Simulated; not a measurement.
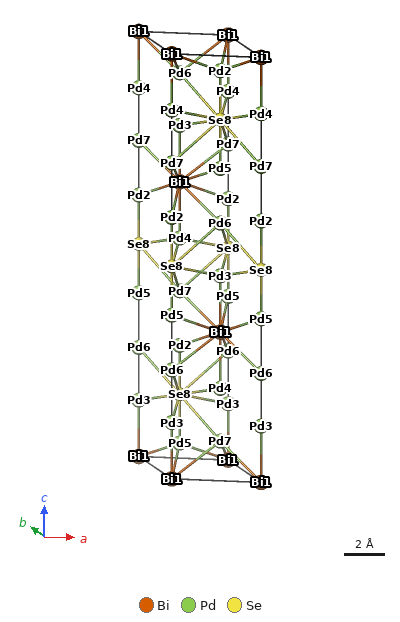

The structure (ball-and-stick view of the cell 3 times as large as that of the calculation, set on its symmetry axes, seen slightly off an axis; atoms are numbered from 1 in the order of the input). An atom can appear more than once, as a periodic image.

**Single-point calculation, with input and output: BiPd6Se**

System: BiPd6Se (R-3m, 8 atoms in the cell).
Method: DFT PBEsol, scalar-relativistic, plane waves, PAW, no spin polarisation.

The structure derives from a Materials Project entry. Figures and captions count atoms from 1; the log counts them from 0 in places.

### The program's output
```
Engine: dft, aarch64-unknown-linux-gnu
Pseudopotentials: kind: paw
Pseudopotential: Bi, paw, valence charge 15, recommended cutoff 420 eV (normal), Bi.paw
Pseudopotential: Pd, paw, valence charge 18, recommended cutoff 420 eV (normal), Pd.paw
Pseudopotential: Se, paw, valence charge 16, recommended cutoff 420 eV (normal), Se.paw
Functional definition: PBEsol
  exchange = pbesol_x
  correlation = pbesol_c
Crystal: 8 atoms, lattice volume = 136.772 Å³
Basis set: ecut = 420 eV, 2713 PW (Γ), exchange–correlation on 64×64×108 points (8 copies of the dense FFT grid, shifted against one another)
Bands: 84, of which v1, the nominal top of the filled ones, is band 70 counted from 1 (69 counted from 0)
Symmetry: 12 space group operations
Space group: R-3m (ITA 166), of the structure as read, at distance tolerance 5.2e-5 Å
k-points: 32 of 216
Non-local potential: Bi, projectors of the file, l = 0: 2, l = 1: 2, l = 2: 2, l = 3: 2
Non-local potential: Pd, projectors of the file, l = 0: 2, l = 1: 2, l = 2: 2, l = 3: 1
Non-local potential: Se, projectors of the file, l = 0: 2, l = 1: 2, l = 2: 3, l = 3: 1
PAW form: soft (Blöchl's): semilocal exchange-correlation on the pseudo side does not see the compensation charge
PAW frozen core: Bi, regenerated for the run's functional, and the local potential with it (the file was generated under x = pbe(κ = 0.804, μ = 0.2195149727645171), c = pbe(β = 0.06672455060314922))
PAW frozen core: Pd, regenerated for the run's functional, and the local potential with it (the file was generated under x = pbe(κ = 0.804, μ = 0.2195149727645171), c = pbe(β = 0.06672455060314922))
PAW frozen core: Se, regenerated for the run's functional, and the local potential with it (the file was generated under x = pbe(κ = 0.804, μ = 0.2195149727645171), c = pbe(β = 0.06672455060314922))
PAW one-centre angular grid: Bi, 590 points (default); XC on 64 Gauss nodes
PAW one-centre angular grid: Pd, 590 points (default); XC on 64 Gauss nodes
PAW one-centre angular grid: Se, 590 points (default); XC on 64 Gauss nodes
Initial density: superposition of atomic densities (neutral atoms: chi_scale 0, normalization atom), corrected by the library's trained network
Initial wavefunctions: pseudopotential atomic-orbital guess
Functional: x = pbesol(κ = 0.804, μ = 0.12345679012345678), c = pbesol(β = 0.046)
SCF iter   1: F=—  HF=-59107.289932 eV  |F-HF|=—  |Δ(HF+E_count)|=         —  Δρ=1.18e-2  dr2=2.13e-1  ethr=1.77e-3  ⟨swp⟩=5.9  Hψ=9947  notcnv=0  defer=3
preconditioner: auto → Kerker (q_TF=auto, 2.736 Å⁻¹)  [metal: Δε(μ)=0.033 eV  Ē_g=10.587 eV  σ=0.050 eV  W_gap=0.34  n_scr=42 (ndim 8)  ℏωp=28.6 eV  f_vac=0.000  D(μ)=4.20/eV (n_scr^D=28)]
SCF iter   2: F=—  HF=-59107.252170 eV  |F-HF|=—  |Δ(HF+E_count)|=   3.78e-2  Δρ=4.66e-3  dr2=4.16e-2  ethr=1.54e-4  ⟨swp⟩=2.0  Hψ=3302  notcnv=0  defer=264
SCF iter   3: F=—  HF=-59107.244503 eV  |F-HF|=—  |Δ(HF+E_count)|=   7.67e-3  Δρ=1.08e-3  dr2=4.34e-3  ethr=2.99e-5  ⟨swp⟩=2.0  Hψ=3066  notcnv=0  defer=264
SCF iter   4: F=—  HF=-59107.243998 eV  |F-HF|=—  |Δ(HF+E_count)|=   5.05e-4  Δρ=2.52e-4  dr2=4.42e-4  ethr=3.12e-6  ⟨swp⟩=2.0  Hψ=2820  notcnv=0  defer=264
SCF iter   5: F=—  HF=-59107.243932 eV  |F-HF|=—  |Δ(HF+E_count)|=   6.65e-5  Δρ=1.21e-4  dr2=1.05e-4  ethr=3.18e-7  ⟨swp⟩=2.0  Hψ=2864  notcnv=0  defer=264
SCF iter   6: F=—  HF=-59107.243919 eV  |F-HF|=—  |Δ(HF+E_count)|=   1.30e-5  Δρ=5.49e-5  dr2=7.19e-6  ethr=7.53e-8  ⟨swp⟩=2.0  Hψ=3533  notcnv=0  defer=264
SCF iter   7: F=—  HF=-59107.243904 eV  |F-HF|=—  |Δ(HF+E_count)|=   1.50e-5  Δρ=1.43e-5  dr2=4.75e-7  ethr=5.18e-9  ⟨swp⟩=2.4  Hψ=3998  notcnv=0  defer=264
SCF iter   8: F=-59107.243903 eV  HF=-59107.243903 eV  |F-HF|=1.08e-8  |Δ(HF+E_count)|=   5.70e-8  Δρ=3.93e-6  dr2=1.84e-8  ethr=7.19e-11  ⟨swp⟩=9.1  Hψ=11601  notcnv=0
SCF 1 converged in 8 iterations: F = -59107.243903 eV  dr2 = 1.84e-8
  greatest PAW one-centre occupation: 1.000 electrons in one spin orbital (limit 2), on the Se atom at site 7 (counted from 0), in its partial waves of l = 2
```

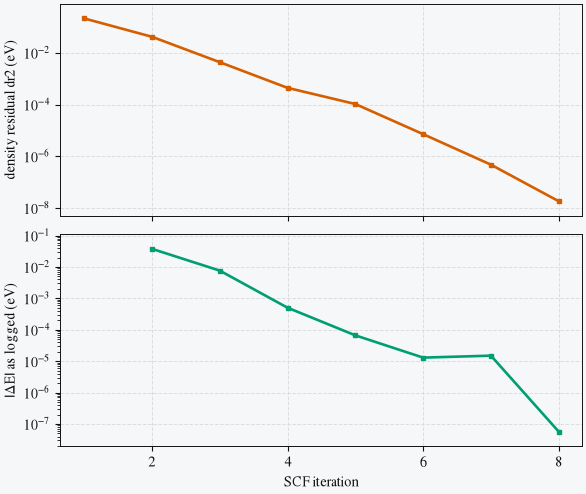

Convergence of the self-consistent field: density residual dr2 and size of the energy change against the SCF iteration. The residual falls at every step.

```
SCF converged after 8 iterations
Free energy (F): -59107.243903 eV
Harris-Foulkes:  -59107.243903 eV  (|F-HF|=1.08e-8)
Internal energy: -59107.238897 eV  (E = F + TS)
E sigma→0 (E₀):  -59107.241400 eV
Entropy (-TS):   -0.005007 eV (-0.626 meV/atom)
Fermi energy:    17.164708 eV
--- Per-component energies (eV) ---
  E_band       = -1350.362304
  E_kinetic    = 3504.007121
  E_local      = -14791.129606  (includes V_loc(G=0)·N_el)
  E_nonlocal   = 1297.532464
  E_hartree    = 6103.133453
  E_xc         = -1255.625390
  E_vxc        = -1504.100417  (∫ρ·V_xc dr)
  E_paw        = -34496.678978  (= ΣΔE_a)
  E_vpaw       = -2062.939239  (= ΣTr[D̂ρ^β])
  E_aug_tail   = 0.000179  (compensation charges beyond the density's cutoff)
  E_ewald      = -19471.391486
  E_core_change = 2.913347  (= ΣΔE_core)
  E_smearing   = -0.005007  (= −TS)
  E_closure    = 0.000000  (closes the sum)
  Σ components = -59107.243903   (vs F -59107.243903, Δ=0.00e0)
--- Forces (eV/Å), atoms counted from 1 ---
  atom   1  Bi     0.00000000     0.00000000     0.00000000
  atom   2  Pd     0.00000000     0.00000000    -0.01996879
  atom   3  Pd     0.00000000    -0.00000000     0.14033521
  atom   4  Pd    -0.00000000     0.00000000    -0.14033521
  atom   5  Pd    -0.00000000    -0.00000000     0.01996879
  atom   6  Pd     0.00000000     0.00000000    -0.02575945
  atom   7  Pd     0.00000000    -0.00000000     0.02575945
  atom   8  Se     0.00000000     0.00000000     0.00000000
  max |Σ_I F_I| component: 6.59e-17 eV/Å
--- Stress (GPa, compression-positive) ---
       -7.883797      -0.000000       0.000000
       -0.000000      -7.883797       0.000000
        0.000000       0.000000      -8.370199
  P = ⅓ Tr σ = -8.0459 GPa (-80.459 kbar)
--- Band table (eV; the first three rows and the last of 32) ---
  k-point 0: bands = ["-66.8436", "-66.8425", "-66.7024", "-66.6960", "-66.4322", "-66.4315", "-32.6781", "-32.6641", "-32.6183", "-32.6183", "-32.6116", "-32.6116", "-32.4931", "-32.4931", "-32.4816", "-32.4691", "-32.4569", "-32.4569", "-32.1949", "-32.1918", "-32.1918", "-32.1903", "-32.1880", "-32.1880", "-31.8804", "-31.8804", "-31.8743", "-31.8743", "-31.8720", "-5.5689", "-5.5689", "-5.5567", "-5.5433", "-5.5433", "2.9827", "5.4826", "10.9466", "11.7476", "11.7476", "12.1074", "12.8388", "12.8388", "13.0765", "13.0765", "13.7999", "13.9049", "13.9120", "13.9120", "14.2483", "14.2483", "14.4686", "14.4686", "14.7563", "14.7563", "14.8106", "15.5281", "15.5281", "15.5482", "15.7348", "15.7348", "15.8753", "15.8753", "15.9650", "16.1130", "16.1130", "16.1630", "16.4383", "16.4383", "17.9164", "17.9766", "17.9766", "18.6503", "19.9610", "19.9610", "21.8005", "21.8005", "22.6630", "22.6630", "22.6719", "22.8287", "23.6329", "24.2953", "24.6460", "24.6460"]
  k-point 1: bands = ["-66.8436", "-66.8425", "-66.7024", "-66.6960", "-66.4322", "-66.4316", "-32.6775", "-32.6650", "-32.6183", "-32.6183", "-32.6117", "-32.6117", "-32.4931", "-32.4931", "-32.4813", "-32.4688", "-32.4569", "-32.4569", "-32.1956", "-32.1915", "-32.1915", "-32.1898", "-32.1883", "-32.1883", "-31.8804", "-31.8804", "-31.8743", "-31.8743", "-31.8719", "-5.5689", "-5.5689", "-5.5567", "-5.5433", "-5.5433", "2.9883", "5.4693", "11.0115", "11.7361", "11.7361", "11.9932", "12.8088", "12.8088", "13.1640", "13.1640", "13.7206", "13.8947", "13.8947", "14.0312", "14.2217", "14.2217", "14.4452", "14.4452", "14.7901", "14.7901", "14.8537", "15.5104", "15.5104", "15.5740", "15.6981", "15.6981", "15.7053", "15.9153", "15.9153", "16.0887", "16.0887", "16.4546", "16.4546", "16.4845", "17.8574", "17.9813", "17.9813", "18.8111", "19.9490", "19.9490", "21.8763", "21.8763", "21.9474", "22.5756", "22.6571", "22.6571", "23.8567", "24.6100", "24.6100", "24.7623"]
  k-point 2: bands = ["-66.8436", "-66.8425", "-66.7024", "-66.6960", "-66.4321", "-66.4317", "-32.6759", "-32.6672", "-32.6182", "-32.6182", "-32.6117", "-32.6117", "-32.4931", "-32.4931", "-32.4809", "-32.4682", "-32.4569", "-32.4569", "-32.1968", "-32.1909", "-32.1909", "-32.1890", "-32.1889", "-32.1889", "-31.8804", "-31.8804", "-31.8743", "-31.8743", "-31.8719", "-5.5689", "-5.5689", "-5.5567", "-5.5433", "-5.5433", "2.9997", "5.4428", "11.1772", "11.7142", "11.7142", "11.7476", "12.7693", "12.7693", "13.3597", "13.3597", "13.7212", "13.8143", "13.8143", "14.1652", "14.1652", "14.1821", "14.3923", "14.3923", "14.7773", "14.8958", "14.8958", "15.2674", "15.4159", "15.4159", "15.6970", "15.6970", "15.8730", "15.9631", "15.9631", "16.0379", "16.0379", "16.4832", "16.4832", "16.9872", "17.8650", "17.9908", "17.9908", "18.9199", "19.9252", "19.9252", "21.0635", "22.0690", "22.0690", "22.1014", "22.5960", "22.5960", "23.8502", "24.5728", "24.5728", "24.8026"]
  k-point 31: bands = ["-66.8423", "-66.8423", "-66.6991", "-66.6991", "-66.4327", "-66.4327", "-32.6760", "-32.6718", "-32.6288", "-32.6203", "-32.6013", "-32.6013", "-32.4971", "-32.4939", "-32.4938", "-32.4534", "-32.4534", "-32.4532", "-32.2042", "-32.2025", "-32.1909", "-32.1905", "-32.1830", "-32.1810", "-31.8821", "-31.8821", "-31.8745", "-31.8745", "-31.8715", "-5.5681", "-5.5681", "-5.5524", "-5.5412", "-5.5412", "3.2463", "6.0085", "11.4466", "11.4674", "11.5559", "12.2289", "12.5428", "12.6615", "13.3616", "13.3980", "13.6185", "13.7196", "13.8476", "14.1714", "14.2592", "14.2851", "14.4068", "14.4779", "14.5397", "14.6443", "14.7315", "14.8288", "14.9766", "15.0345", "15.2679", "15.5579", "15.7183", "15.9576", "15.9667", "16.1872", "16.2601", "16.3434", "16.5818", "16.5862", "16.6461", "16.9480", "17.0767", "17.1429", "19.5861", "19.9611", "21.0458", "21.9138", "23.0903", "23.3520", "24.2372", "24.2912", "24.9123", "25.0310", "26.1125", "26.6461"]
--- Bader charges: 8 sites ---
  site symbol  charge [e]  shift [e]
     0     Bi      0.6854     0.0000
     1     Pd     -0.1627     0.0006
     2     Pd     -0.0342     0.0000
     3     Pd     -0.0342     0.0000
     4     Pd     -0.1627     0.0006
     5     Pd     -0.1436     0.0000
     6     Pd     -0.1436     0.0000
     7     Se     -0.0042     0.0012
  estimated error of the sums over rays = 6.4e-4 e
```

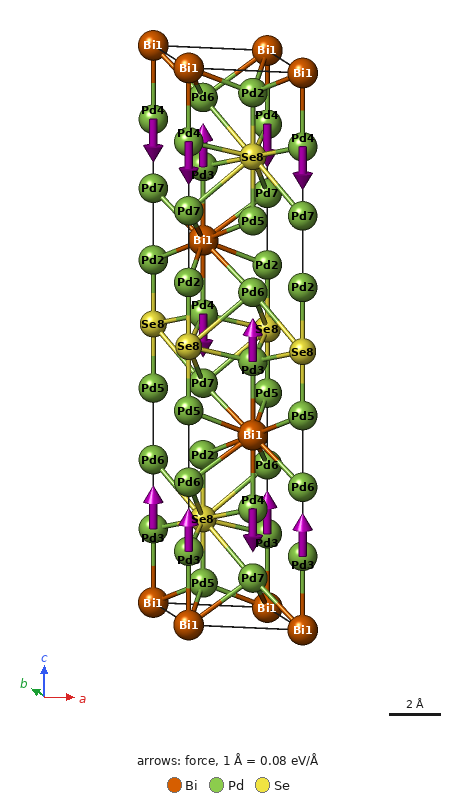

Forces on the atoms as pink arrows (ball-and-stick view of the cell 3 times as large as that of the calculation, set on its symmetry axes, seen slightly off an axis; atoms are numbered from 1 in the order of the input). The largest act on Pd3, Pd4 (0.14 eV/Å). The geometry is not a stationary point of this energy.

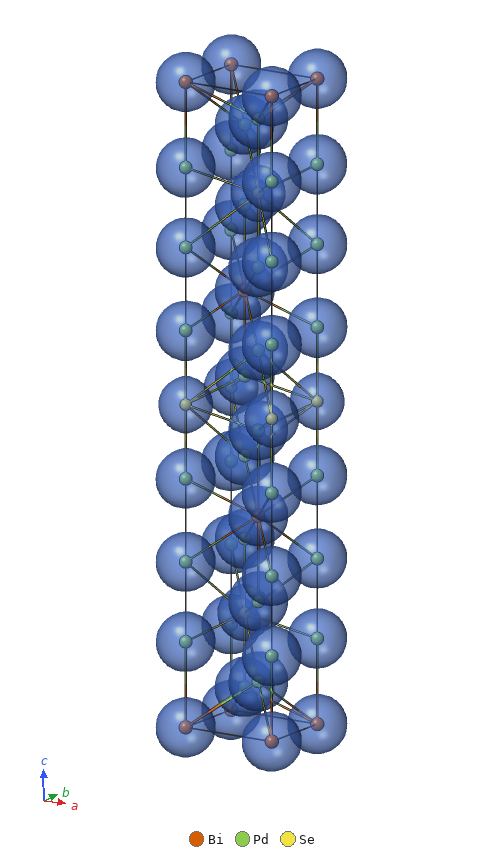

Isosurface of the valence charge density (pseudo) at 0.6 e/Å³ (blue), seen slightly off an axis. Sticks mark near contacts. The outline is the cell set on symmetry axes. At this value the density breaks into separate islands; it holds about 80 % of the electrons treated as valence (semicore included). It is pinched off along the Pd–Se (2.58 Å), Bi–Pd (2.90 Å), Pd–Se (2.76 Å) and Bi–Pd (2.97 Å) contacts. On the grid the lowest density along these lines, outside the cores, is 0.41 e/Å³ (Pd–Se, 2.58 Å), 0.27 e/Å³ (Bi–Pd, 2.90 Å), 0.29 e/Å³ (Pd–Se, 2.76 Å) and 0.23 e/Å³ (Bi–Pd, 2.97 Å). Core electrons are frozen (PAW), so the fields are smoothed inside the atomic spheres.

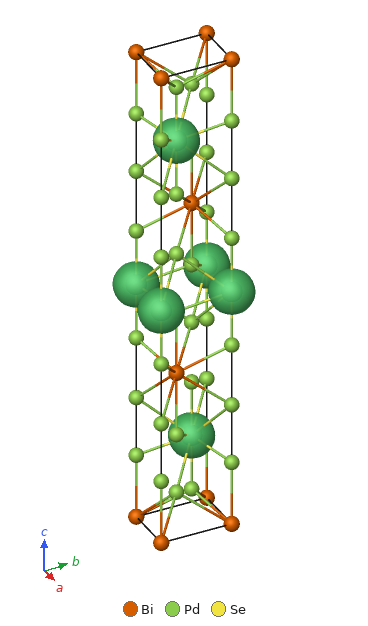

Isosurface of the ELF at 0.6 (green), seen slightly off an axis. Core shells and regions of very low density are left out. Sticks mark near contacts. The outline is the cell set on symmetry axes. Profiles from the grid: Pd–Se (2.58 Å): the ELF peaks at about 0.75 in the valence shell of Se, 0.8 Å from its nucleus, and drops to about 0.20 between the two atoms. Bi–Pd (2.90 Å): the ELF is about 0.25 at the midpoint (no localised pair between them).

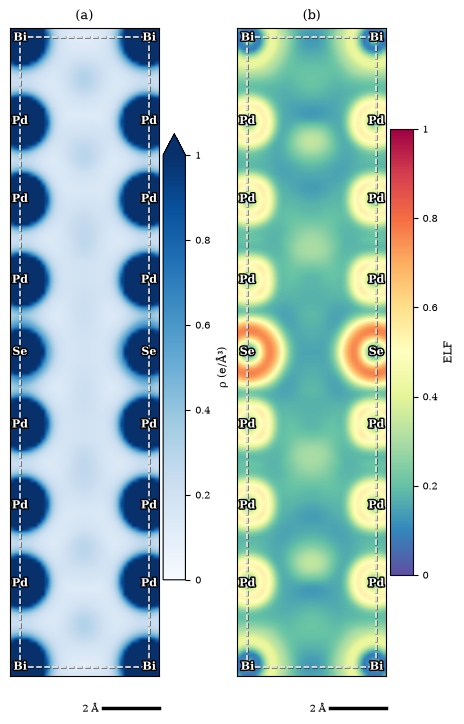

(a) valence pseudo-density; (b) ELF on the (100) plane of the conventional cell. Pd–Se (2.58 Å): the density is about 0.41 e/Å³ at the midpoint; the ELF peaks at about 0.75 in the valence shell of Se, 0.8 Å from its nucleus, and drops to about 0.20 between the two atoms. Bi–Pd (2.97 Å): ρ is about 0.23 e/Å³ halfway; the ELF is about 0.25 at the midpoint (no localised pair between them). Away from the nuclei the density in this plane falls to 0.11 e/Å³ at its lowest. The strong features right at Pd lie inside the PAW spheres (semicore, d or f shells) and say nothing about bonding.

The run was set up as follows.

### The input
```yaml
crystal:
  lattice:
    - [-2.298681945, 3.9814339192, 0.0]
    - [-4.59736389, 0.0, 0.0]
    - [-2.298681945, 1.3271446397, 7.4722022489]
  atoms:
    - { symbol: Bi, position: [0.0, 0.0, 0.0] }
    - { symbol: Pd, position: [0.385004, 0.385004, 0.844988] }
    - { symbol: Pd, position: [0.867469, 0.867469, 0.397593] }
    - { symbol: Pd, position: [0.132531, 0.132531, 0.602407] }
    - { symbol: Pd, position: [0.614996, 0.614996, 0.155012] }
    - { symbol: Pd, position: [0.74359, 0.74359, 0.76923] }
    - { symbol: Pd, position: [0.25641, 0.25641, 0.23077] }
    - { symbol: Se, position: [0.5, 0.5, 0.5] }
basis:
  ecutwfc: 420
  fft_grid_basis: typed
kpoints:
  mp_grid: { grid: [6, 6, 6] }
hamiltonian:
  xc: pbesol
  pseudopotentials: { kind: paw }
scf:
  occupations: { method: gaussian, width: 0.05 }
output:
  forces: true
  stress: true
  eigenvalues: true
  bader: true
  write_density: true
  volumetric_format: npy
  elf: true
```

Run as:
```bash
dft run input.yaml --threads 2 --pin off --max-ram 4096MiB --backend cpu --events-out ev --progress --plain --runs-dir out
```

### Results in brief

```csv
quantity,value
outcome,converged
space group (tolerance 0.01 Å),R-3m (166)
electrons treated,139
free energy,−59107.2439 eV
Fermi energy,17.165 eV
gap on the k-point mesh,none (metallic)
pressure,−8.05 GPa
largest force (length of the vector),0.140 eV/Å
hardware,"2 threads of Arm Neoverse N1, 98 GiB of memory available, shared host"
wall time,59 s (CPU time 1.9 min)
peak memory,0.6 GiB
```

### Notes

Spin–orbit coupling is left out, which matters for Bi. The cell is under a tension of 8.0 GPa at this level, so it is not at its equilibrium volume.
